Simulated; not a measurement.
# K₂NaMnF₆: density of states by spin

K₂NaMnF₆, tetragonal, space group I4/mmm (No. 139); a = 5.880 Å and c = 8.729 Å. Calculated with the LDA+U functional (a plane-wave cutoff of 420 eV and 6 × 6 × 6 k-points); the density of states was taken on 8 × 8 × 8 k-points. An effective U acts on Mn d (3.9 eV). Moments: Mn 3.3 μB, on a single atom of the cell. Other orders can lie lower.

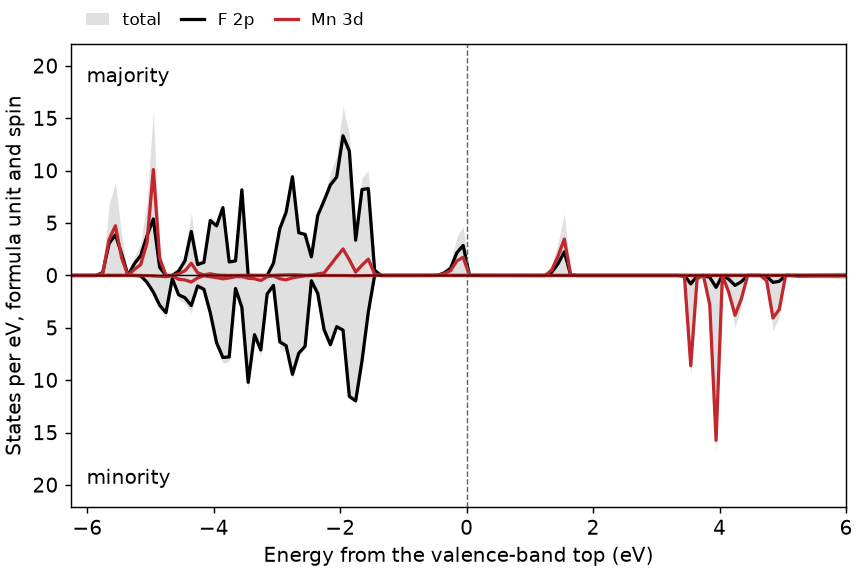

Filled majority states outnumber filled minority ones by 4.00 per formula unit: that is the net spin moment in μB. The gap is 1.3 eV wide, both spins counted. Averaged over filled and empty states, the Mn 3d states of the two spins are centred at −3.5 and 2.9 eV, an exchange splitting of 6.4 eV, to which U adds.

The run says nothing on whether this crystal structure is the stable one.

Run time: 27 s on 4 threads of Intel Xeon Platinum 8375C at 2.90GHz (Ice Lake), shared host (SCF, states at listed k-points, bands and DOS, LDA+U, spin-polarised, K2NaMnF6, 10 atoms, k-mesh 6×6×6, cutoff 420 eV, dense mesh 8×8×8).
